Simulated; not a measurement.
**CHSi2+ (triplet): one geometry, many settings**

What do other methods and options give for CHSi2+ (triplet) at this geometry, and how long do they take?

Program: an electronic-structure code, Gaussian basis. Level of theory: the settings change from run to run. These are calculated values, not measurements.

27 further runs of the same task are left out: 1 for a known fault of the program, 11 that didn't finish, 15 set aside as unsound or not needed.

### 1 The geometry

The geometry is a PBE0/def2-TZVP stationary point (not a proven minimum) of the parent state, kept for this charge and spin.

4 atoms, charge 1, spin multiplicity 3.

Atoms are counted from 1 here; the program's logs count them from 0.

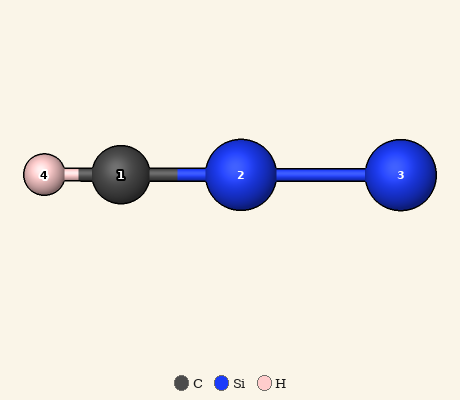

The structure; carbon dark grey, silicon blue, hydrogen pink; atoms are numbered from 1 in the order of the file.

### 2 NEVPT4(SD)(12,7)/STO-3G

Input file in.yaml:

```yaml
crystal:
  periodic: [false, false, false]
  atoms:
    - {symbol: C, position_ang: [0.000000, 0.000000, 1.134195]}
    - {symbol: Si, position_ang: [0.000000, 0.000000, -0.550583]}
    - {symbol: Si, position_ang: [0.000000, 0.000000, -2.792583]}
    - {symbol: H, position_ang: [0.000000, 0.000000, 2.208970]}
basis:
  gaussian: {orbitals: STO-3G}
total_charge: 1
magnetization: {spin_polarized: false, initial_magnetization: 2}
correlation: {method: fic_nevpt4_sd, electrons: all, active_space: {window: {electrons: 12, orbitals: 7}}}
scf: {lower_state_search: light}
```

The run is started by

```sh
dft run in.yaml --threads 1 --pin off --events-out ev --progress --plain --max-ram 2393MiB
```

The program printed:

```text
Functional definition: HF
  name "HF"
  cite "Fock, Z. Phys. 61, 126 (1930) doi:10.1007/BF01340294"
  parent pbe
  exchange = exact_x
  correlation = 0
263 factors; integrals over basis functions are off by at most 4.0e-5 eV
mean field evaluation 1: about -16560.6617 eV, gradient 2.6e1 eV
mean field evaluation 2: about -16560.6794 eV, gradient 2.6e1 eV
mean field evaluation 4: about -16564.6686 eV, gradient 6.7e0 eV
mean field evaluation 8: about -16565.4245 eV, gradient 2.3e-1 eV
mean field evaluation 16: about -16565.4336 eV, gradient 1.4e-6 eV
mean field evaluation 32: about -16565.4274 eV, gradient 1.0e-2 eV
mean field evaluation 64: about -16565.4336 eV, gradient 2.5e-6 eV
mean field evaluation 96: about -16564.7516 eV, gradient 7.4e-6 eV
mean field evaluation 128: about -16565.4434 eV, gradient 1.5e0 eV
mean field evaluation 160: about -16564.7552 eV, gradient 2.0e-2 eV
mean field evaluation 192: about -16552.7374 eV, gradient 4.5e1 eV
mean field -16565.79812536 eV, -608.7818524057 hartree, gradient 1.4e-6 eV, S^2 2.000000; 14 other end points of the search recorded, 0 dependent functions left out
reference -16565.79812536 eV, -608.7818524057 hartree; 18, 16 occupied and 6, 8 virtual orbitals, 263 factors
state -16565.79967029 eV, -608.7819091808 hartree
state -16565.79967029 eV, -608.7819091808 hartree; corrected -16570.04150202 eV, -608.9377936216 hartree
state -16564.75161887 eV, -608.7433940014 hartree
state -16564.75161887 eV, -608.7433940014 hartree; corrected -16569.49679537 eV, -608.9177760216 hartree
state -16565.79967029 eV, -608.7819091808 hartree; corrected -16570.04150202 eV, -608.9377936216 hartree
Total energy: -16570.04150202 eV, -608.9377936216 hartree
```

Wall time 2 s (1 thread of Arm Neoverse V2, shared host).

From the report: 21 determinants; active occupations 2.00, 2.00, 2.00, 2.00, 2.00, 1.00, 1.00.

### 3 BCCD(T) on ROHF/cc-pVDZ

Input file in.yaml:

```yaml
crystal:
  periodic: [false, false, false]
  atoms:
    - {symbol: C, position_ang: [0.000000, 0.000000, 1.134195]}
    - {symbol: Si, position_ang: [0.000000, 0.000000, -0.550583]}
    - {symbol: Si, position_ang: [0.000000, 0.000000, -2.792583]}
    - {symbol: H, position_ang: [0.000000, 0.000000, 2.208970]}
basis:
  gaussian: {orbitals: cc-pVDZ, fitting: {mean_field: def2-universal-jkfit}}
total_charge: 1
magnetization: {spin_polarized: false, initial_magnetization: 2}
correlation: {method: bccd_t, electrons: outside_noble_gas}
scf: {omitted_lower_state_checks: [cluster_reference]}
output: {forces: true}
```

Launched as before.

The program printed, shortened:

```text
Functional definition: HF
  name "HF"
  cite "Fock, Z. Phys. 61, 126 (1930) doi:10.1007/BF01340294"
  parent pbe
[...]
349 factors; integrals over basis functions are off by at most 2.2e-1 eV
[...]
mean field -16758.06511055 eV, -615.8475337883 hartree, gradient 2.0e-6 eV, S^2 2.000000; 13 other end points of the search recorded, 0 dependent functions left out
11 core orbitals not correlated: weight in the atoms' cores, before any rotation towards them, 1.000 or more for the frozen orbitals, at most 0.000 for the correlated occupied ones
reference -16758.06511055 eV, -615.8475337883 hartree; 7, 5 occupied and 37, 39 virtual orbitals, 349 factors
second order -6.57367108 eV of doubles, -0.10237805 eV of singles
cycle   1  -7.39287711 eV  change   -7.1e-1 eV  update   1.1e-1
[...]
cycle  27  -7.83252881 eV  change   -1.1e-7 eV  update   3.4e-7
perturbative correction -0.45193608 eV, -0.0166083447 hartree
[...]
Total energy: -16766.34957544 eV, -616.1519822575 hartree
Atom 0 at     0.000000     0.000000     1.134195 Å, force    -0.000000    -0.000000     0.465358 eV/Å
Atom 1 at     0.000000     0.000000    -0.550583 Å, force     0.000000     0.000000     0.274679 eV/Å
Atom 2 at     0.000000     0.000000    -2.792583 Å, force     0.000000    -0.000000    -1.520725 eV/Å
Atom 3 at     0.000000     0.000000     2.208970 Å, force     0.000000     0.000000     0.780688 eV/Å
Dipole moment:     0.000000     0.000000    -0.020259 e Å
Checks for a lower state left out: cluster_reference
```

Wall time 10 s (1 thread of Arm Neoverse V2, shared host).

From the report: correlation -8.2845 eV; largest double amplitude 0.12.

### 4 HF/cc-pVDZ

Input file in.yaml:

```yaml
crystal:
  periodic: [false, false, false]
  atoms:
    - {symbol: C, position_ang: [0.000000, 0.000000, 1.134195]}
    - {symbol: Si, position_ang: [0.000000, 0.000000, -0.550583]}
    - {symbol: Si, position_ang: [0.000000, 0.000000, -2.792583]}
    - {symbol: H, position_ang: [0.000000, 0.000000, 2.208970]}
basis:
  gaussian: {orbitals: cc-pVDZ}
total_charge: 1
magnetization: {spin_polarized: false, initial_magnetization: 2}
hamiltonian: {xc: hf}
scf: {lower_state_search: light}
output: {forces: true, orbitals: {seedname: orbitals}}
```

The command is unchanged.

The program printed, shortened:

```text
Functional definition: HF
  name "HF"
  cite "Fock, Z. Phys. 61, 126 (1930) doi:10.1007/BF01340294"
  parent pbe
[...]
547 factors; integrals over basis functions are off by at most 9.3e-4 eV
[...]
mean field -16758.06589583 eV, -615.8475626468 hartree, gradient 1.7e-5 eV, S^2 2.000000; 5 other end points of the search recorded, 0 dependent functions left out
[...]
reference -16758.06589583 eV, -615.8475626468 hartree; 18, 16 occupied and 37, 39 virtual orbitals, 547 factors
Total energy: -16758.06589583 eV, -615.8475626468 hartree
Atom 0 at     0.000000     0.000000     1.134195 Å, force     0.000000     0.000000    -1.252400 eV/Å
Atom 1 at     0.000000     0.000000    -0.550583 Å, force    -0.000000    -0.000000     2.905331 eV/Å
Atom 2 at     0.000000     0.000000    -2.792583 Å, force     0.000000     0.000000    -1.769716 eV/Å
Atom 3 at     0.000000     0.000000     2.208970 Å, force    -0.000000     0.000000     0.116785 eV/Å
Dipole moment:     0.000000     0.000000    -0.104841 e Å
```

Wall time 2.5 s (1 thread of Arm Neoverse V2, shared host).

### 5 BCCD(T) on ROHF/cc-pVDZ

Edit in.yaml of step 4 so:

```diff
@@ -11,4 +11,2 @@
 magnetization: {spin_polarized: false, initial_magnetization: 2}
-hamiltonian: {xc: hf}
-scf: {lower_state_search: light}
-output: {forces: true, orbitals: {seedname: orbitals}}
+correlation: {method: bccd_t, electrons: valence}
```

Same command.

The program printed, shortened:

```text
Functional definition: HF
  name "HF"
  cite "Fock, Z. Phys. 61, 126 (1930) doi:10.1007/BF01340294"
  parent pbe
[...]
547 factors; integrals over basis functions are off by at most 9.3e-4 eV
[...]
mean field -16758.06589583 eV, -615.8475626468 hartree, gradient 2.2e-6 eV, S^2 2.000000; 17 other end points of the search recorded, 0 dependent functions left out
[...]
determinant -16758.06589583 eV, -615.8475626468 hartree, with singles and doubles -16765.91740931 eV, -616.1361004453 hartree
determinant -16757.70282416 eV, -615.8342200090 hartree, with singles and doubles -16765.58570419 eV, -616.1239105068 hartree
determinant -16755.64982600 eV, -615.7587737181 hartree, with singles and doubles -16764.08793486 eV, -616.0688684992 hartree
determinant -16755.26582466 eV, -615.7446619293 hartree, with singles and doubles -16763.86575453 eV, -616.0607035228 hartree
[...]
determinant -16757.70282416 eV, -615.8342200090 hartree, with singles and doubles -16765.59601618 eV, -616.1242894656 hartree
determinant -16757.94497307 eV, -615.8431188173 hartree, with singles and doubles -16765.90638875 eV, -616.1356954472 hartree
determinant -16757.94497307 eV, -615.8431188173 hartree, with singles and doubles -16765.91183549 eV, -616.1358956111 hartree
unrestricted determinant -16758.81750355 eV, -615.8751837209 hartree, S^2 2.6993
11 core orbitals not correlated: weight in the atoms' cores, before any rotation towards them, 1.000 or more for the frozen orbitals, at most 0.000 for the correlated occupied ones
reference -16758.06589583 eV, -615.8475626468 hartree; 7, 5 occupied and 37, 39 virtual orbitals, 547 factors
second order -6.57453532 eV of doubles, -0.10236800 eV of singles
cycle   1  -7.82172946 eV  change    3.5e-2 eV  update   1.6e-2
[...]
cycle  15  -7.83173043 eV  change    1.1e-6 eV  update   8.0e-6
perturbative correction -0.45192809 eV, -0.0166080511 hartree
Total energy: -16766.34955435 eV, -616.1519814826 hartree
```

Run time: 22 s. Hardware: 1 thread of Arm Neoverse V2, shared host.

From the report: correlation -8.2837 eV; largest double amplitude 0.12.

### 6 BCCD on UHF/cc-pVDZ

Edit in.yaml of step 5 so:

```diff
@@ -10,3 +10,4 @@
 total_charge: 1
-magnetization: {spin_polarized: false, initial_magnetization: 2}
-correlation: {method: bccd_t, electrons: valence}
+magnetization: {spin_polarized: true, initial_magnetization: 2}
+correlation: {method: bccd, electrons: outside_noble_gas}
+output: {forces: true}
```

Launched as before.

The program printed, shortened:

```text
Functional definition: HF
  name "HF"
  cite "Fock, Z. Phys. 61, 126 (1930) doi:10.1007/BF01340294"
  parent pbe
[...]
547 factors; integrals over basis functions are off by at most 9.3e-4 eV
[...]
mean field -16758.81750355 eV, -615.8751837209 hartree, gradient 2.8e-6 eV, S^2 2.699288; 26 other end points of the search recorded, 0 dependent functions left out
determinant -16758.81750355 eV, -615.8751837209 hartree, with singles and doubles -16765.85459966 eV, -616.1337922331 hartree
determinant -16758.51402929 eV, -615.8640312476 hartree, with singles and doubles -16765.77148690 eV, -616.1307378955 hartree
determinant -16758.37423582 eV, -615.8588939325 hartree, with singles and doubles -16765.61465725 eV, -616.1249745120 hartree
determinant -16757.19977730 eV, -615.8157333780 hartree, with singles and doubles -16764.18219436 eV, -616.0723324718 hartree
[...]
reference -16758.81750355 eV, -615.8751837209 hartree; 7, 5 occupied and 37, 39 virtual orbitals, 547 factors
second order -5.54229016 eV of doubles, -0.00000000 eV of singles
cycle   1  -7.10387460 eV  change   -4.8e-3 eV  update   5.8e-2
[...]
cycle  23  -7.08038709 eV  change   -2.1e-7 eV  update   2.4e-7
WARN: the results are in doubt because among natural orbitals full CI differs from the method by -0.109 eV
[...]
Total energy: -16765.89789063 eV, -616.1353831470 hartree
Atom 0 at     0.000000     0.000000     1.134195 Å, force    -0.000000    -0.000000     0.002783 eV/Å
Atom 1 at     0.000000     0.000000    -0.550583 Å, force     0.000000     0.000000     0.911028 eV/Å
Atom 2 at     0.000000     0.000000    -2.792583 Å, force     0.000000     0.000000    -1.621158 eV/Å
Atom 3 at     0.000000     0.000000     2.208970 Å, force     0.000000     0.000000     0.707347 eV/Å
Dipole moment:    -0.000000    -0.000000    -0.062580 e Å
In doubt: among natural orbitals full CI differs from the method by -0.109 eV
```

Wall time 33 s (1 thread of Arm Neoverse V2, shared host).

From the report: ⟨S²⟩ of the determinant 2.699 (pure triplet: 2.00); correlation -7.0804 eV; largest double amplitude 0.12. The determinant is far from a pure spin state, so its energy mixes those of several spin states (harmless only where they are near-degenerate, as at dissociation). The program marks this result as in doubt; its last lines say why.

### 7 CISD/6-31G

Input file in.yaml:

```yaml
crystal:
  periodic: [false, false, false]
  atoms:
    - {symbol: C, position_ang: [0.000000, 0.000000, 1.134195]}
    - {symbol: Si, position_ang: [0.000000, 0.000000, -0.550583]}
    - {symbol: Si, position_ang: [0.000000, 0.000000, -2.792583]}
    - {symbol: H, position_ang: [0.000000, 0.000000, 2.208970]}
basis:
  gaussian: {orbitals: 6-31G, point_charges: [{charge: -1.00, position_ang: [2.935, 0.055, 0.037]}]}
total_charge: 1
magnetization: {spin_polarized: false, initial_magnetization: 2}
correlation: {active_space: {ras: {orbitals: [16, 2, 19], electrons: 34, max_holes: 2, max_particles: 2}, fixed_orbitals: true}}
```

Launched as before.

The program printed, shortened:

```text
Functional definition: HF
  name "HF"
  cite "Fock, Z. Phys. 61, 126 (1930) doi:10.1007/BF01340294"
  parent pbe
[...]
439 factors; integrals over basis functions are off by at most 2.3e-4 eV
[...]
mean field -16760.26751051 eV, -615.9284704940 hartree, gradient 1.3e-6 eV, S^2 2.000000; 15 other end points of the search recorded, 0 dependent functions left out
reference -16760.26751051 eV, -615.9284704940 hartree; 18, 16 occupied and 19, 21 virtual orbitals, 439 factors
state -16764.92933306 eV, -616.0997893127 hartree
Total energy: -16764.92933306 eV, -616.0997893127 hartree
```

Wall time 65 s (1 thread of Arm Neoverse V2, shared host); peak memory 0.27 GiB.

From the report: 774,441 determinants.

### 8 The runs in one table

 † marks a result that the program doubts.

```
                             level         correlated  functions  energy (eV)   time
           NEVPT4(SD)(12,7)/STO-3G                all         24  -16570.0415    2 s
           BCCD(T) on ROHF/cc-pVDZ  outside noble gas         55  -16766.3496   10 s
                        HF/cc-pVDZ                            55  -16758.0659  2.5 s
           BCCD(T) on ROHF/cc-pVDZ            valence         55  -16766.3496   22 s
             BCCD on UHF/cc-pVDZ †  outside noble gas         55  -16765.8979   33 s
CISD/6-31G (beside a point charge)                all         37  -16764.9293   65 s
```

### 9 What came out

| quantity | value |
| --- | --- |
| runs | 6 |
| quickest | NEVPT4(SD)(12,7)/STO-3G, 2 s |
| slowest | CISD/6-31G (beside a point charge), 65 s |

**Reading.** Total energies in different bases, with other cores or another treatment of relativity can't be set against each other. CISD/6-31G (beside a point charge) took 32 times as long as NEVPT4(SD)(12,7)/STO-3G; the jobs differ in more than the method.
